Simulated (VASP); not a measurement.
# How SCF threshold and SCF solver change a VASP run on TiC

A convergence test on TiC: the SCF threshold and SCF solver. The atoms are off their equilibrium sites, so that forces can be compared too. The series runs use PBE. The SCF threshold tried: EDIFF = 0.01; EDIFF = 0.001; EDIFF = 1E-04; EDIFF = 1E-05; EDIFF = 1E-06; EDIFF = 1E-08. The SCF solver tried: ALGO = Normal; ALGO = Fast; ALGO = VeryFast; ALGO = All; ALGO = Damped; AMIX = 0.1, BMIX = 0.01; AMIX = 0.8; IMIX = 1, AMIX = 0.2. The atoms of the start are displaced at random from the sites of a Fm-3m cell.

Main program and level: VASP 6.6.1; PBE; plane waves and PAW (Ti_sv, C).

The database entry behind the starting cell differs from later determinations by our own check (0.1 to 0.3 % short, probably kX units), so it need not match the best structure at ambient conditions.

### 1. The starting structure

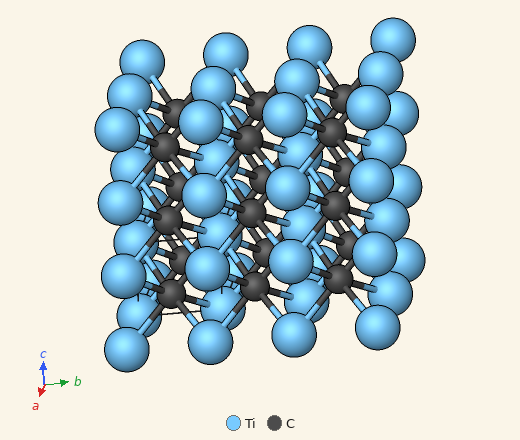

The cell as given, slightly off an axis (titanium blue, carbon dark grey). 2×3×3 cells are drawn. Bonds to atoms that aren't drawn are left out. Some periodic images of atoms are drawn too.

As a file:

```xyz
2
Lattice="0.0000 2.1593 2.1593 2.1593 0.0000 2.1593 2.1593 2.1593 0.0000" Properties=species:S:1:pos:R:3 pbc="T T T"
Ti    0.0215    0.0031    0.0032
C     2.0987    2.1499    2.1279
```

### 2. SCF threshold: EDIFF = 0.01

EDIFF stops the electronic loop; forces need it tighter than energies do. PBE, the usual starting point, adds the gradient of the density.

INCAR reads:

```
SYSTEM = TiC
PREC = Accurate
ENCUT = 520
EDIFF = 0.01
NELM = 100
ISMEAR = -1
SIGMA = 0.05
LREAL = .FALSE.
ALGO = Normal
GGA = PE
NBANDS = 14
LASPH = .TRUE.
LORBIT = 11
LWAVE = .FALSE.
LCHARG = .FALSE.
KPAR = 2
ISIF = 2
```

POSCAR reads:

```
TiC
1.0
    0.0000000000      2.1593000000      2.1593000000
    2.1593000000      0.0000000000      2.1593000000
    2.1593000000      2.1593000000      0.0000000000
Ti C
1 1
Direct
   -0.0035250000      0.0049920000      0.0049780000
    0.5045960000      0.4808790000      0.4910510000
```

KPOINTS reads:

```
Automatic mesh
0
Gamma
9 9 9
0 0 0
```

The projector-augmented-wave data sets are Ti_sv and C (PBE family, release 64).

Command:

```sh
$ mpirun -np 2 vasp_std
```

What it wrote:

```text
[banner, memory and clock lines left out]
running    2 mpi-ranks, on    1 nodes
 distrk:  each k-point on    1 cores,    2 groups
 distr:  one band on    1 cores,    1 groups

 POSCAR found type information on POSCAR TiC
 POSCAR found :  2 types and       2 ions
 LDA part: xc-table for (Slater+PW92), standard interpolation
 POSCAR, INCAR and KPOINTS ok, starting setup
 FFT: planning ... GRIDC
 FFT: planning ... GRID_SOFT
 FFT: planning ... GRID
 WAVECAR not read
 entering main loop
       N       E                     dE             d eps       ncg     rms          rms(c)
DAV:   1     0.119582338239E+03    0.11958E+03   -0.81017E+03 10240   0.138E+03
DAV:   2    -0.159685604728E+02   -0.13555E+03   -0.12742E+03 10820   0.352E+02
DAV:   3    -0.239420487280E+02   -0.79735E+01   -0.77725E+01 13578   0.836E+01
DAV:   4    -0.242558502415E+02   -0.31380E+00   -0.31354E+00 12768   0.152E+01
DAV:   5    -0.242635848805E+02   -0.77346E-02   -0.77341E-02 13272   0.209E+00    0.185E+01
DAV:   6    -0.192905687779E+02    0.49730E+01   -0.13413E+01 14446   0.604E+01    0.697E+00
DAV:   7    -0.187059312306E+02    0.58464E+00   -0.22986E+00 11978   0.228E+01    0.510E+00
DAV:   8    -0.186787823041E+02    0.27149E-01   -0.11416E-01 11630   0.396E+00    0.341E+00
DAV:   9    -0.186711954264E+02    0.75869E-02   -0.10837E-01 12912   0.444E+00    0.684E-01
DAV:  10    -0.186706172703E+02    0.57816E-03   -0.10115E-02  9068   0.134E+00
   1 F= -.18670617E+02 E0= -.18669364E+02  d E =-.250712E-02
```

The job ended after 16 s (2 MPI ranks of Intel Xeon 6975P-C (Granite Rapids), shared host; peak memory 0.42 GiB).

Lines that name or quote the potential files are left out of all logs, and their timing lines are given in words.

Parts of OUTCAR (step 2):

```text
ion  position               nearest neighbor table
   1  0.996  0.005  0.005-   2 2.08   2 2.13   2 2.15   2 2.17   2 2.20   2 2.24
   2  0.505  0.481  0.491-   1 2.08   1 2.13   1 2.15   1 2.17   1 2.20   1 2.24

  LATTYP: Found a face centered cubic cell.
 ALAT       =     4.3186000000

 Subroutine GETGRP returns: Found  1 space group operations
 (whereof  1 operations were pure point group operations)

The static configuration has the point symmetry C_1 .

 Found    365 irreducible k-points:

   k-points           NKPTS =    365   k-points in BZ     NKDIM =    365   number of bands    NBANDS=     14

   dimension x,y,z NGX =    24 NGY =   24 NGZ =   24
   dimension x,y,z NGXF=    48 NGYF=   48 NGZF=   48

   ENCUT  =  520.0 eV  38.22 Ry    6.18 a.u.   5.68  5.68  5.68*2*pi/ulx,y,z

   NELECT =      16.0000    total number of electrons

 k-points in reciprocal lattice and weights: Automatic mesh
   0.00000000  0.00000000  0.00000000       0.001
   0.11111111  0.00000000  0.00000000       0.003
   0.00000000  0.11111111  0.00000000       0.003
   0.00000000  0.00000000  0.11111111       0.003
   0.11111111  0.11111111  0.11111111       0.003
   0.22222222  0.00000000  0.00000000       0.003
   0.00000000  0.22222222  0.00000000       0.003
   0.00000000  0.00000000  0.22222222       0.003
   0.22222222  0.22222222  0.22222222       0.003
[...]
-0.44444444  0.22222222 -0.22222222       0.003
   0.22222222  0.44444444 -0.33333333       0.003

 average (electrostatic) potential at core
       1 -71.1562       2 -44.3925

 E-fermi :   9.4988

 k-point     1 :       0.0000    0.0000    0.0000
  band No.  band energies     occupation
      1     -47.1525      2.00000
      2     -23.1667      2.00000
      3     -23.1664      2.00000
      4     -23.1628      2.00000
      5      -2.9255      2.00000
      6       9.8958      0.00071
      7       9.9290      0.00037
      8      10.1467      0.00000
      9      10.4713      0.00000
     10      11.0296      0.00000
    ...

 k-point     2 :       0.1111    0.0000    0.0000
  band No.  band energies     occupation
    ...
      4     -23.1692      2.00000
      5      -2.6465      2.00000
      6       8.7837      2.00000
      7       9.2813      1.97452
      8       9.5517      0.51560
      9      10.4995      0.00000
     10      10.5553      0.00000
     11      11.5828      0.00000
     12      13.1093      0.00000
     13      13.3138      0.00000
    ...

 k-point     3 :       0.0000    0.1111    0.0000
  band No.  band energies     occupation
    ...
      4     -23.1700      2.00000
      5      -2.6468      2.00000
      6       8.8313      2.00000
      7       9.2756      1.97722
      8       9.4408      1.52313
      9      10.4868      0.00000
     10      10.5872      0.00000
     11      11.6806      0.00000
     12      13.1206      0.00000
     13      13.2548      0.00000
    ...

  Total        1.2265786      1.0104906      1.0385766     -0.0262076     -0.0109855     -0.0688472
  in kB       97.5971200     80.4033087     82.6380700     -2.0853044     -0.8741013     -5.4780761
  external PRESSURE =      86.8794996 kB  Pullay stress =       0.0000000 kB

  energy-cutoff  :      520.00
  volume of cell :       20.14
      direct lattice vectors                 reciprocal lattice vectors
     0.000000000  2.159300000  2.159300000    -0.231556523  0.231556523  0.231556523
     2.159300000  0.000000000  2.159300000     0.231556523 -0.231556523  0.231556523
     2.159300000  2.159300000  0.000000000     0.231556523  0.231556523 -0.231556523

 POSITION                                       TOTAL-FORCE (eV/Angst)
 -----------------------------------------------------------------------------------
      0.02153      2.16244      2.16247        -0.740455     -0.117598     -0.317775
      2.09869      2.14990      2.12794         0.740455      0.117598      0.317775
 -----------------------------------------------------------------------------------
    total drift:                               -0.000667     -0.000328     -0.000895

  FREE ENERGIE OF THE ION-ELECTRON SYSTEM (eV)
  ---------------------------------------------------
  free  energy   TOTEN  =       -18.6706172703 eV

  energy  without entropy=      -18.6681101468  energy(sigma->0) =      -18.66936371

 total charge
# of ion       s       p       d       tot
------------------------------------------
    1        2.201   6.251   1.983  10.435
    2        0.898   1.507   0.000   2.405
--------------------------------------------------
tot          3.099   7.757   1.983  12.839

[... 3 further parts left out ...]
```

The k-mesh is coarse for a metal.

Numbers from this step:

```
SCF cycles              : 10
electrons               : 16
bands                   : 14
irreducible k-points    : 365
symmetry operations     : 1
free energy (TOTEN)     : -18.67 eV
energy at zero smearing : -18.67 eV
Fermi energy            : 9.499 eV
pressure                : 8.688 GPa
metallic                : yes
```

The series starts at -9.3347 eV an atom and 8.69 GPa, after 10 cycles in 16 s.

### 3. SCF threshold: EDIFF = 0.001

Edit INCAR of step 2 so:

```diff
@@ -3,3 +3,3 @@
 ENCUT = 520
-EDIFF = 0.01
+EDIFF = 0.001
 NELM = 100
```

POSCAR is that of step 2.

KPOINTS is that of step 2.

Command:

```sh
$ mpirun -np 2 vasp_std
```

What it wrote:

```text
[... set-up lines as in an earlier step ...]
 entering main loop
       N       E                     dE             d eps       ncg     rms          rms(c)
[... 4 cycles as in an earlier step ...]
DAV:   5    -0.242635974990E+02   -0.77473E-02   -0.77467E-02 13856   0.209E+00    0.185E+01
DAV:   6    -0.192905240858E+02    0.49731E+01   -0.13411E+01 14446   0.604E+01    0.697E+00
DAV:   7    -0.187059502585E+02    0.58457E+00   -0.22984E+00 11978   0.228E+01    0.510E+00
DAV:   8    -0.186787863456E+02    0.27164E-01   -0.11415E-01 11624   0.396E+00    0.341E+00
DAV:   9    -0.186711965243E+02    0.75898E-02   -0.10837E-01 12912   0.444E+00    0.684E-01
DAV:  10    -0.186707706785E+02    0.42585E-03   -0.11645E-02 14312   0.134E+00    0.649E-01
DAV:  11    -0.186687253118E+02    0.20454E-02   -0.38419E-03 11108   0.943E-01    0.212E-01
DAV:  12    -0.186686190021E+02    0.10631E-03   -0.30109E-04  5890   0.231E-01
   1 F= -.18668619E+02 E0= -.18667386E+02  d E =-.246515E-02
```

Elapsed: 18 s, on 2 MPI ranks; peak memory 0.42 GiB; 31 s of CPU time.

OUTCAR, selected parts (step 3):

```text
  Total        0.5329423      0.3277998      0.3577299     -0.0272934     -0.0105255     -0.0724271
  in kB       42.4054616     26.0825659     28.4640635     -2.1716970     -0.8374994     -5.7629228
  external PRESSURE =      32.3173637 kB  Pullay stress =       0.0000000 kB

 POSITION                                       TOTAL-FORCE (eV/Angst)
 -----------------------------------------------------------------------------------
      0.02153      2.16244      2.16247        -0.742482     -0.118297     -0.319563
      2.09869      2.14990      2.12794         0.742482      0.118297      0.319563
 -----------------------------------------------------------------------------------
    total drift:                               -0.000094     -0.000025     -0.000032

  FREE ENERGIE OF THE ION-ELECTRON SYSTEM (eV)
  ---------------------------------------------------
  free  energy   TOTEN  =       -18.6686190021 eV

  energy  without entropy=      -18.6661538567  energy(sigma->0) =      -18.66738643

[... 2 parts as in an earlier step ...]

[... 1 further part left out ...]
[key lines of the parts left out:]
E-fermi :   9.5363
```

Against the run before the energy moves by +0.99 meV an atom and the pressure by -5.46 GPa, after 12 cycles in 18 s.

### 4. SCF threshold: EDIFF = 1E-04

Edit INCAR of step 3 so:

```diff
@@ -3,3 +3,3 @@
 ENCUT = 520
-EDIFF = 0.001
+EDIFF = 1E-04
 NELM = 100
```

POSCAR is that of step 3.

KPOINTS is that of step 3.

Command:

```sh
$ mpirun -np 2 vasp_std
```

What it wrote:

```text
[... set-up lines as in an earlier step ...]
 entering main loop
       N       E                     dE             d eps       ncg     rms          rms(c)
[... 11 cycles as in an earlier step ...]
DAV:  12    -0.186686244152E+02    0.10090E-03   -0.35524E-04 12824   0.231E-01    0.408E-02
DAV:  13    -0.186686179779E+02    0.64373E-05   -0.41691E-05  5834   0.640E-02
   1 F= -.18668618E+02 E0= -.18667385E+02  d E =-.246640E-02
```

It took 20 s on 2 MPI ranks; peak memory 0.42 GiB; 35 s of CPU time.

OUTCAR, selected parts (step 4):

```text
  Total        0.5905825      0.3862022      0.4155104     -0.0272027     -0.0104836     -0.0721012
  in kB       46.9918121     30.7295652     33.0615775     -2.1644841     -0.8341635     -5.7369908
  external PRESSURE =      36.9276516 kB  Pullay stress =       0.0000000 kB

 POSITION                                       TOTAL-FORCE (eV/Angst)
 -----------------------------------------------------------------------------------
      0.02153      2.16244      2.16247        -0.741527     -0.118057     -0.318960
      2.09869      2.14990      2.12794         0.741527      0.118057      0.318960
 -----------------------------------------------------------------------------------
    total drift:                               -0.000034      0.000109      0.000220

  FREE ENERGIE OF THE ION-ELECTRON SYSTEM (eV)
  ---------------------------------------------------
  free  energy   TOTEN  =       -18.6686179779 eV

  energy  without entropy=      -18.6661515761  energy(sigma->0) =      -18.66738478

[... 2 parts as in an earlier step ...]

[... 1 further part left out ...]
[key lines of the parts left out:]
E-fermi :   9.5373
```

Against the run before the energy stays within 0.01 meV an atom; the pressure moves by +0.46 GPa, after 13 cycles in 20 s.

### 5. SCF threshold: EDIFF = 1E-05

Edit INCAR of step 4 so:

```diff
@@ -3,3 +3,3 @@
 ENCUT = 520
-EDIFF = 1E-04
+EDIFF = 1E-05
 NELM = 100
```

POSCAR is that of step 4.

KPOINTS is that of step 4.

Command:

```sh
$ mpirun -np 2 vasp_std
```

What it wrote:

```text
[... set-up lines as in an earlier step ...]
 entering main loop
       N       E                     dE             d eps       ncg     rms          rms(c)
[... 11 cycles as in an earlier step ...]
DAV:  12    -0.186686244152E+02    0.10090E-03   -0.35524E-04 12968   0.231E-01    0.408E-02
DAV:  13    -0.186686184967E+02    0.59185E-05   -0.46889E-05 11152   0.640E-02
   1 F= -.18668618E+02 E0= -.18667385E+02  d E =-.246640E-02
```

The job ended after 20 s (2 MPI ranks; peak memory 0.42 GiB).

OUTCAR, selected parts (step 5):

```text
  Total        0.5855512      0.3817821      0.4109816     -0.0272714     -0.0105178     -0.0723063
  in kB       46.5914833     30.3778596     32.7012222     -2.1699447     -0.8368856     -5.7533123
  external PRESSURE =      36.5568550 kB  Pullay stress =       0.0000000 kB

 POSITION                                       TOTAL-FORCE (eV/Angst)
 -----------------------------------------------------------------------------------
      0.02153      2.16244      2.16247        -0.741395     -0.118105     -0.319046
      2.09869      2.14990      2.12794         0.741395      0.118105      0.319046
 -----------------------------------------------------------------------------------
    total drift:                                0.000080     -0.000027     -0.000059

  FREE ENERGIE OF THE ION-ELECTRON SYSTEM (eV)
  ---------------------------------------------------
  free  energy   TOTEN  =       -18.6686184967 eV

  energy  without entropy=      -18.6661520949  energy(sigma->0) =      -18.66738530

[... 2 parts as in an earlier step ...]

[... 1 further part left out ...]
[key lines of the parts left out:]
E-fermi :   9.5373
```

Against the run before the energy stays within 0.01 meV an atom; the pressure moves by -0.04 GPa, after 13 cycles in 20 s.

### 6. SCF threshold: EDIFF = 1E-06

Edit INCAR of step 5 so:

```diff
@@ -3,3 +3,3 @@
 ENCUT = 520
-EDIFF = 1E-05
+EDIFF = 1E-06
 NELM = 100
```

POSCAR is that of step 5.

KPOINTS is that of step 5.

Command:

```sh
$ mpirun -np 2 vasp_std
```

What it wrote:

```text
[... set-up lines as in an earlier step ...]
 entering main loop
       N       E                     dE             d eps       ncg     rms          rms(c)
[... 12 cycles as in an earlier step ...]
DAV:  13    -0.186686184967E+02    0.59185E-05   -0.46889E-05 11524   0.640E-02    0.100E-02
DAV:  14    -0.186686178226E+02    0.67413E-06   -0.15304E-06 10450   0.186E-02
   1 F= -.18668618E+02 E0= -.18667384E+02  d E =-.246715E-02
```

Elapsed: 20 s, on 2 MPI ranks; peak memory 0.42 GiB.

Parts of OUTCAR (step 6):

```text
  Total        0.5961195      0.3921190      0.4212629     -0.0272521     -0.0105346     -0.0722423
  in kB       47.4323852     31.2003559     33.5192904     -2.1684091     -0.8382202     -5.7482178
  external PRESSURE =      37.3840105 kB  Pullay stress =       0.0000000 kB

 POSITION                                       TOTAL-FORCE (eV/Angst)
 -----------------------------------------------------------------------------------
      0.02153      2.16244      2.16247        -0.741673     -0.118145     -0.319148
      2.09869      2.14990      2.12794         0.741673      0.118145      0.319148
 -----------------------------------------------------------------------------------
    total drift:                                0.000015     -0.000026     -0.000048

  FREE ENERGIE OF THE ION-ELECTRON SYSTEM (eV)
  ---------------------------------------------------
  free  energy   TOTEN  =       -18.6686178226 eV

  energy  without entropy=      -18.6661506700  energy(sigma->0) =      -18.66738425

[... 2 parts as in an earlier step ...]

[... 1 further part left out ...]
[key lines of the parts left out:]
E-fermi :   9.5370
```

Against the run before the energy stays within 0.01 meV an atom; the pressure moves by +0.08 GPa, after 14 cycles in 20 s.

### 7. SCF threshold: EDIFF = 1E-08

Edit INCAR of step 6 so:

```diff
@@ -3,3 +3,3 @@
 ENCUT = 520
-EDIFF = 1E-06
+EDIFF = 1E-08
 NELM = 100
```

POSCAR is that of step 6.

KPOINTS is that of step 6.

Command:

```sh
$ mpirun -np 2 vasp_std
```

What it wrote:

```text
[... set-up lines as in an earlier step ...]
 entering main loop
       N       E                     dE             d eps       ncg     rms          rms(c)
[... 13 cycles as in an earlier step ...]
DAV:  14    -0.186686178292E+02    0.66746E-06   -0.15961E-06 13230   0.186E-02    0.441E-03
DAV:  15    -0.186686176685E+02    0.16072E-06   -0.17627E-07 11804   0.600E-03    0.110E-03
DAV:  16    -0.186686176277E+02    0.40770E-07   -0.21602E-08 12236   0.114E-03    0.277E-04
DAV:  17    -0.186686176140E+02    0.13767E-07   -0.17478E-09  6274   0.659E-04    0.122E-04
DAV:  18    -0.186686176140E+02   -0.90949E-12   -0.34496E-10  5680   0.178E-04
   1 F= -.18668618E+02 E0= -.18667384E+02  d E =-.246738E-02
```

The job ended after 25 s (2 MPI ranks; peak memory 0.43 GiB).

Parts of OUTCAR (step 7):

```text
  Total        0.5966721      0.3928600      0.4219442     -0.0272598     -0.0105372     -0.0722567
  in kB       47.4763551     31.2593146     33.5735056     -2.1690244     -0.8384297     -5.7493631
  external PRESSURE =      37.4363918 kB  Pullay stress =       0.0000000 kB

 POSITION                                       TOTAL-FORCE (eV/Angst)
 -----------------------------------------------------------------------------------
      0.02153      2.16244      2.16247        -0.741704     -0.118148     -0.319155
      2.09869      2.14990      2.12794         0.741704      0.118148      0.319155
 -----------------------------------------------------------------------------------
    total drift:                                0.000045     -0.000021     -0.000037

  FREE ENERGIE OF THE ION-ELECTRON SYSTEM (eV)
  ---------------------------------------------------
  free  energy   TOTEN  =       -18.6686176140 eV

  energy  without entropy=      -18.6661502345  energy(sigma->0) =      -18.66738392

[... 2 parts as in an earlier step ...]

[... 1 further part left out ...]
[key lines of the parts left out:]
E-fermi :   9.5370
```

Against the run before the energy stays within 0.01 meV an atom; the pressure moves by +0.01 GPa, after 18 cycles in 25 s.

### 8. The SCF threshold series as a table

This step: convergence of PBE results with the threshold; plane waves and PAW (VASP 6.6.1).

This step runs nothing: it gathers the runs above.

Differences are taken from the run with EDIFF = 1E-08. Results of the series, by row:

```
      setting     status  energy less the reference (meV/atom)  pressure (GPa)  largest force difference (meV/Å)  SCF cycles  wall time (s)
 EDIFF = 0.01  converged                               -0.9899           8.688                              1.38          10           16.4
EDIFF = 0.001  converged                             -0.001255           3.232                             0.778          12           17.8
EDIFF = 1E-04  converged                              -4.30e-4           3.693                             0.195          13           19.8
EDIFF = 1E-05  converged                              -6.90e-4           3.656                             0.309          13           19.6
EDIFF = 1E-06  converged                              -1.65e-4           3.738                             0.031          14           19.6
EDIFF = 1E-08  converged                                     0           3.744                                 0          18             25
```

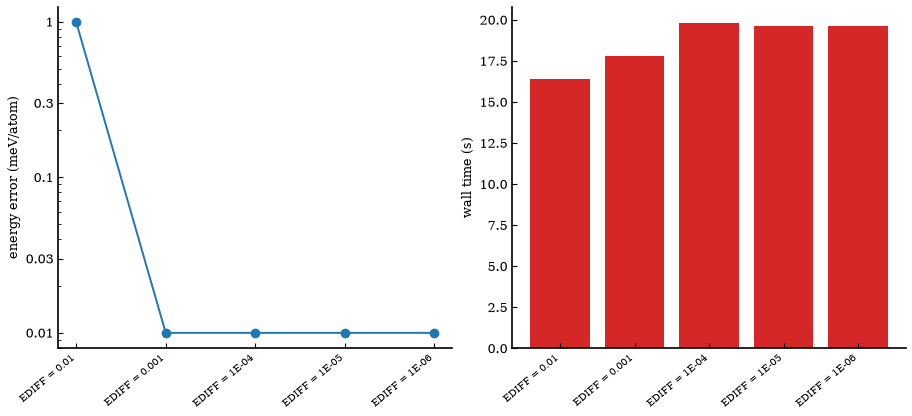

The energy error in size, against the reference run (errors under 0.01 are drawn at 0.01), and the wall time by setting.

[end of part 1 of 3]

[Lines on the potential files, build, host, timing and source positions are cut from VASP's logs without a mark.]

[Logs are printed without paths, hosts, clocks, repeated set-up lines and the standing remarks that a program may print on its own settings, such as how far it seeks lower states.]

[Hosts, paths, dates, database ids (printed as entryN), source tags and the programs' standing remarks are cut or masked in the printed files.]

[A measured line is paired with the nearest computed mode of its activity, which favours agreement.]

[In band tables of VASP the shares of atoms and orbitals are scaled to a sum of 1 inside the atoms' spheres.]
